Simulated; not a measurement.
## C2H6F2: geometry relaxation (part 1 of 2)

- system: C2H6F2
- method: RKS PBE0-D4/def2-TZVP

Figures and captions count atoms from 1; the log counts them from 0 in places.

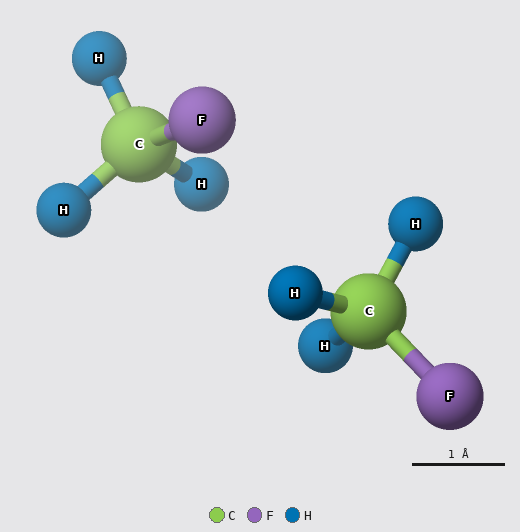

The starting structure (ball-and-stick view, seen at a tilt). Bond lengths as drawn: C–F 1.38 Å and C–H 1.11 Å.

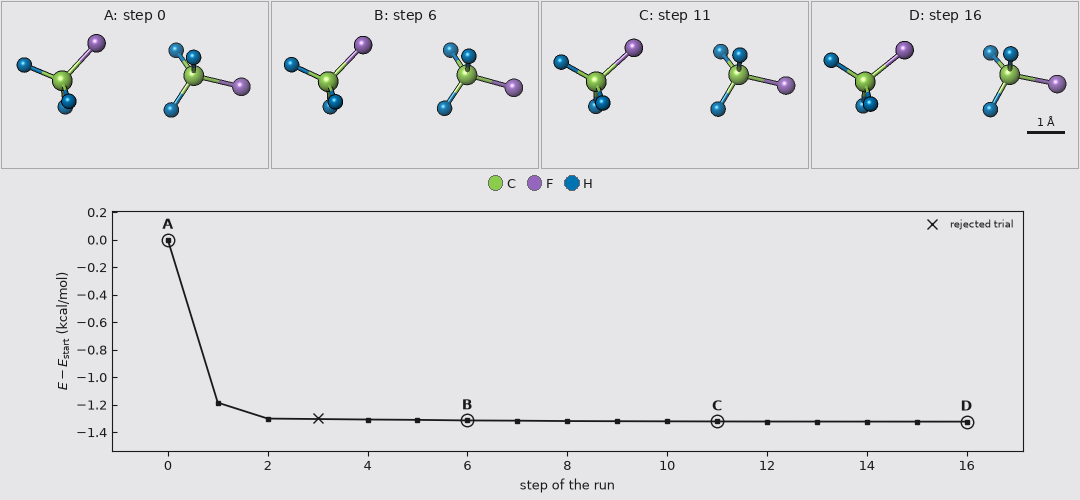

Frames of the relaxation (ball-and-stick view, seen at a tilt) above the curves, on which the letters mark them (the first geometry is step 0 here and step 1 in the log).

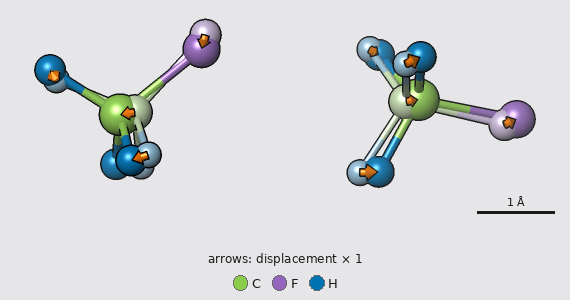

Start (faint) and end (solid) with the displacements as orange arrows, at true length (ball-and-stick view, seen at a tilt). The two geometries are laid on each other by the best rigid fit. The atom that moves furthest after the best rigid fit is H9 (0.33 Å). By element the largest moves are H 0.33 Å, C 0.20 Å, F 0.19 Å. Distances before and after: C1–H3 1.112 → 1.091 Å. After 16 geometry steps the energy has fallen by 1.32 kcal/mol. Largest force component: 0.77 eV/Å at the start, 0.0026 eV/Å at the end. The line search rejected the trial step at point 3 (counted from 0) and went back. (Atoms are counted from 1 in the order of the input.)

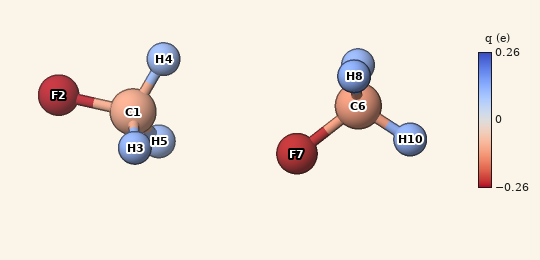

Mulliken charges, as the colour of each atom (ball-and-stick view, seen at a tilt; atoms are numbered from 1 in the order of the input; Mulliken charges depend strongly on the basis). By element: C −0.13 to −0.11, F −0.25 to −0.24 and H +0.11 to +0.13 e.

The input and output of the run follow.

## Input file
```yaml
crystal:
  periodic: [false, false, false]
  atoms:
    - {symbol: C, position_ang: [-0.036624, 0.106250, -1.805122]}
    - {symbol: F, position_ang: [-0.044703, -0.161416, -3.157526]}
    - {symbol: H, position_ang: [0.837672, 0.737888, -1.535682]}
    - {symbol: H, position_ang: [0.022817, -0.844076, -1.228646]}
    - {symbol: H, position_ang: [-0.962134, 0.644470, -1.505940]}
    - {symbol: C, position_ang: [0.038781, -0.133767, 1.878389]}
    - {symbol: F, position_ang: [-0.021822, 0.912749, 0.976981]}
    - {symbol: H, position_ang: [1.075361, -0.535311, 1.925219]}
    - {symbol: H, position_ang: [-0.650400, -0.947603, 1.562820]}
    - {symbol: H, position_ang: [-0.258848, 0.220816, 2.889607]}
basis:
  gaussian: {orbitals: def2-TZVP}
hamiltonian: {xc: pbe0, dispersion: d4}
relax: {f_tol: 0.005, max_steps: 200}
```

Launch command:
```bash
dft run in.yaml --threads 4 --pin off --events-out ev --progress --plain --max-ram 9574MiB
```

## Output
```
Functional definition: PBE0
  name "PBE0"
  cite "Adamo & Barone, J. Chem. Phys. 110, 6158 (1999) doi:10.1063/1.478522"
  cite "Perdew, Burke & Ernzerhof, Phys. Rev. Lett. 77, 3865 (1996) doi:10.1103/PhysRevLett.77.3865"
  parent pbe
  parameter a = 0.25
  parameter kappa = 0.804
  parameter beta = 0.06672455060314922
  exchange = (1 - a)*pbe_x(kappa = kappa, mu = beta*pi^2/3) + a*exact_x
  correlation = pbe_c(beta = beta)
936 factors; their error is unknown
mean field evaluation 1: about -7596.6600 eV, gradient 4.2e1 eV
mean field evaluation 2: about -7596.8342 eV, gradient 4.2e1 eV
mean field evaluation 4: about -7600.3189 eV, gradient 2.0e0 eV
mean field evaluation 8: about -7600.3242 eV, gradient 2.2e-2 eV
mean field evaluation 16: about -7600.3337 eV, gradient 8.9e-5 eV
mean field -7600.33367192 eV, -279.3071107518 hartree, gradient 8.0e-6 eV, S^2 0.000000; 0 other end points of the search recorded, 0 dependent functions left out
the calculation of the forces begins
reference -7600.33369927 eV, -279.3071117571 hartree; 18, 18 occupied and 142, 142 virtual orbitals, 936 factors
relax step   1: F+E_penalty+E_count = -7600.40698256 eV  Δ(F+E_penalty+E_count) = +0.000e0 eV  max|allowed force component| = 7.699e-1 eV/Å  Δτ_max = 0.0000 Å  (27 SCF iters, accepted)
these checks for a lower state are left out or cut short: starts, cluster_reference, orbital_swaps, neighbouring_geometries, increment
936 factors; their error is unknown
mean field -7600.38916229 eV, -279.3091499852 hartree, gradient 2.1e-5 eV, S^2 0.000000; 0 other end points of the search recorded, 0 dependent functions left out
[... from here on the field's lines of each further geometry are left out, up to the last ...]
relax step   2: F+E_penalty+E_count = -7600.45833462 eV  Δ(F+E_penalty+E_count) = -5.135e-2 eV  max|allowed force component| = 3.490e-1 eV/Å  Δτ_max = 0.1549 Å  (28 SCF iters, accepted)
relax step   3: F+E_penalty+E_count = -7600.46335816 eV  Δ(F+E_penalty+E_count) = -5.024e-3 eV  max|allowed force component| = 1.163e-1 eV/Å  Δτ_max = 0.0456 Å  (29 SCF iters, accepted)
relax step   4: F+E_penalty+E_count = -7600.46326417 eV  Δ(F+E_penalty+E_count) = +9.399e-5 eV  max|allowed force component| = 1.645e-1 eV/Å  Δτ_max = 0.0108 Å  (29 SCF iters, rejected (line search))
relax step   5: F+E_penalty+E_count = -7600.46365863 eV  Δ(F+E_penalty+E_count) = -3.005e-4 eV  max|allowed force component| = 3.644e-3 eV/Å  Δτ_max = 0.0052 Å  (30 SCF iters, accepted)
relax step   6: F+E_penalty+E_count = -7600.46376800 eV  Δ(F+E_penalty+E_count) = -1.094e-4 eV  max|allowed force component| = 1.429e-2 eV/Å  Δτ_max = 0.0120 Å  (29 SCF iters, accepted)
relax step   7: F+E_penalty+E_count = -7600.46395009 eV  Δ(F+E_penalty+E_count) = -1.821e-4 eV  max|allowed force component| = 2.152e-2 eV/Å  Δτ_max = 0.0467 Å  (28 SCF iters, accepted)
relax step   8: F+E_penalty+E_count = -7600.46401967 eV  Δ(F+E_penalty+E_count) = -6.958e-5 eV  max|allowed force component| = 1.219e-2 eV/Å  Δτ_max = 0.0161 Å  (29 SCF iters, accepted)
relax step   9: F+E_penalty+E_count = -7600.46414405 eV  Δ(F+E_penalty+E_count) = -1.244e-4 eV  max|allowed force component| = 1.169e-2 eV/Å  Δτ_max = 0.0454 Å  (28 SCF iters, accepted)
relax step  10: F+E_penalty+E_count = -7600.46419302 eV  Δ(F+E_penalty+E_count) = -4.897e-5 eV  max|allowed force component| = 3.088e-2 eV/Å  Δτ_max = 0.0510 Å  (28 SCF iters, accepted)
relax step  11: F+E_penalty+E_count = -7600.46423243 eV  Δ(F+E_penalty+E_count) = -3.941e-5 eV  max|allowed force component| = 1.496e-2 eV/Å  Δτ_max = 0.0034 Å  (30 SCF iters, accepted)
relax step  12: F+E_penalty+E_count = -7600.46426853 eV  Δ(F+E_penalty+E_count) = -3.610e-5 eV  max|allowed force component| = 4.428e-3 eV/Å  Δτ_max = 0.0164 Å  (30 SCF iters, accepted)
relax step  13: F+E_penalty+E_count = -7600.46429255 eV  Δ(F+E_penalty+E_count) = -2.402e-5 eV  max|allowed force component| = 5.756e-3 eV/Å  Δτ_max = 0.0237 Å  (28 SCF iters, accepted)
relax step  14: F+E_penalty+E_count = -7600.46430169 eV  Δ(F+E_penalty+E_count) = -9.140e-6 eV  max|allowed force component| = 9.314e-3 eV/Å  Δτ_max = 0.0224 Å  (28 SCF iters, accepted)
relax step  15: F+E_penalty+E_count = -7600.46430789 eV  Δ(F+E_penalty+E_count) = -6.203e-6 eV  max|allowed force component| = 7.293e-3 eV/Å  Δτ_max = 0.0028 Å  (30 SCF iters, accepted)
relax step  16: F+E_penalty+E_count = -7600.46431940 eV  Δ(F+E_penalty+E_count) = -1.151e-5 eV  max|allowed force component| = 2.339e-3 eV/Å  Δτ_max = 0.0142 Å  (29 SCF iters, accepted)
the calculation of the forces begins
reference -7600.39698869 eV, -279.3094376004 hartree; 18, 18 occupied and 142, 142 virtual orbitals, 936 factors
relax step  17: F+E_penalty+E_count = -7600.46432382 eV  Δ(F+E_penalty+E_count) = -4.416e-6 eV  max|allowed force component| = 2.567e-3 eV/Å  Δτ_max = 0.0145 Å  (29 SCF iters, accepted)
936 factors; their error is unknown
mean field -7600.39696056 eV, -279.3094365665 hartree, gradient 2.0e-5 eV, S^2 0.000000; 1 other end points of the search recorded, 0 dependent functions left out
the calculation of the forces begins
reference -7600.39698869 eV, -279.3094376004 hartree; 18, 18 occupied and 142, 142 virtual orbitals, 936 factors
Total energy: -7600.46435195 eV, -279.3119131545 hartree
Atom 0 at    -0.025180     0.140755    -1.964017 Å, force    -0.000547     0.000072     0.002153 eV/Å
Atom 1 at    -0.074318    -0.087278    -3.323165 Å, force    -0.000033    -0.000502    -0.000411 eV/Å
Atom 2 at     0.791783     0.830035    -1.743845 Å, force    -0.001102    -0.000539     0.000025 eV/Å
Atom 3 at     0.143499    -0.807627    -1.449694 Å, force    -0.000151     0.001449    -0.001442 eV/Å
Atom 4 at    -0.971513     0.575183    -1.637360 Å, force     0.001818    -0.000602    -0.000304 eV/Å
Atom 5 at     0.027803    -0.171541     2.071141 Å, force     0.000033     0.001449    -0.000259 eV/Å
Atom 6 at     0.016152     0.729232     1.026813 Å, force    -0.000052    -0.002187     0.002567 eV/Å
Atom 7 at     1.019042    -0.624777     2.138085 Å, force    -0.001299     0.000789     0.000103 eV/Å
Atom 8 at    -0.723532    -0.941810     1.884503 Å, force     0.000600     0.001062    -0.000381 eV/Å
Atom 9 at    -0.203636     0.357827     2.997638 Å, force     0.000733    -0.000990    -0.002050 eV/Å
Dipole moment:     0.016884    -0.172034     0.702369 e Å
```

## Trajectory as extended XYZ (Å, eV, eV/Å), 17 frames, from step=1 to step=17
```
10
Properties=species:S:1:pos:R:3:forces:R:3 step=1 energy=-7600.40698
C    -0.0366    0.1062   -1.8051    0.0161   0.1510   0.7699
F    -0.0447   -0.1614   -3.1575   -0.0024   0.0584   0.2757
H     0.8377    0.7379   -1.5357   -0.4660  -0.3698  -0.3223
H     0.0228   -0.8441   -1.2286   -0.0319   0.4694  -0.4611
H    -0.9621    0.6445   -1.5059    0.4854  -0.3186  -0.3379
C     0.0388   -0.1338    1.8784    0.0460  -0.4792   0.4388
F    -0.0218    0.9127    0.9770    0.0162  -0.2787   0.3047
H     1.0754   -0.5353    1.9252   -0.5655   0.3255  -0.1139
H    -0.6504   -0.9476    1.5628    0.3479   0.5331   0.0779
H    -0.2588    0.2208    2.8896    0.1541  -0.0912  -0.6317
10
Properties=species:S:1:pos:R:3:forces:R:3 step=2 energy=-7600.45834
C    -0.0362    0.1094   -1.8995    0.0083   0.0618   0.3490
F    -0.0485   -0.1750   -3.2447   -0.0011  -0.0005  -0.0333
H     0.8307    0.7389   -1.6615   -0.1396  -0.1136  -0.0850
H     0.0270   -0.8291   -1.3315   -0.0107   0.1555  -0.1295
H    -0.9557    0.6416   -1.6248    0.1438  -0.0962  -0.0890
C     0.0395   -0.1433    1.9894    0.0104  -0.1867   0.1244
F    -0.0247    0.9326    1.1306    0.0030  -0.0393   0.0050
H     1.0662   -0.5338    2.0034   -0.1891   0.0946  -0.0124
H    -0.6499   -0.9252    1.6416    0.1250   0.1699   0.0568
H    -0.2482    0.1840    2.9970    0.0501  -0.0456  -0.1861
10
Properties=species:S:1:pos:R:3:forces:R:3 step=3 energy=-7600.46336
C    -0.0354    0.1149   -1.8761    0.0018   0.0298   0.1022
F    -0.0492   -0.1764   -3.2200   -0.0011  -0.0265  -0.1163
H     0.8281    0.7424   -1.6505    0.0108   0.0074   0.0013
H     0.0288   -0.8173   -1.3110    0.0016  -0.0135   0.0102
H    -0.9518    0.6443   -1.6112   -0.0125   0.0066   0.0034
C     0.0391   -0.1494    1.9735   -0.0039  -0.0215   0.0163
F    -0.0253    0.9078    1.0923   -0.0012   0.0228  -0.0276
H     1.0602   -0.5346    1.9932    0.0179  -0.0033   0.0009
H    -0.6476   -0.9312    1.6423   -0.0101  -0.0062  -0.0014
H    -0.2467    0.1995    2.9674   -0.0033   0.0043   0.0111
10
Properties=species:S:1:pos:R:3:forces:R:3 step=4 energy=-7600.46326 accepted=F
C    -0.0341    0.1184   -1.8737   -0.0004  -0.0389  -0.1645
F    -0.0505   -0.1822   -3.2242    0.0016   0.0345   0.1537
H     0.8287    0.7499   -1.6575    0.0032   0.0053   0.0019
H     0.0355   -0.8124   -1.3071   -0.0002  -0.0011   0.0056
H    -0.9529    0.6451   -1.6126   -0.0036   0.0035   0.0033
C     0.0379   -0.1525    1.9757   -0.0026   0.0433  -0.0316
F    -0.0272    0.9022    1.0875    0.0021  -0.0404   0.0269
H     1.0588   -0.5396    1.9920   -0.0006  -0.0030   0.0011
H    -0.6537   -0.9328    1.6510    0.0003  -0.0032   0.0019
H    -0.2424    0.2038    2.9688    0.0004  -0.0001   0.0017
```

Time and hardware: the PBE0-D4/def2-TZVP relaxation behind this (10 atoms in its input) needed 13 s on 4 threads of Intel Xeon 6975P-C. The host was shared, so the time is rough. The program was a development build.
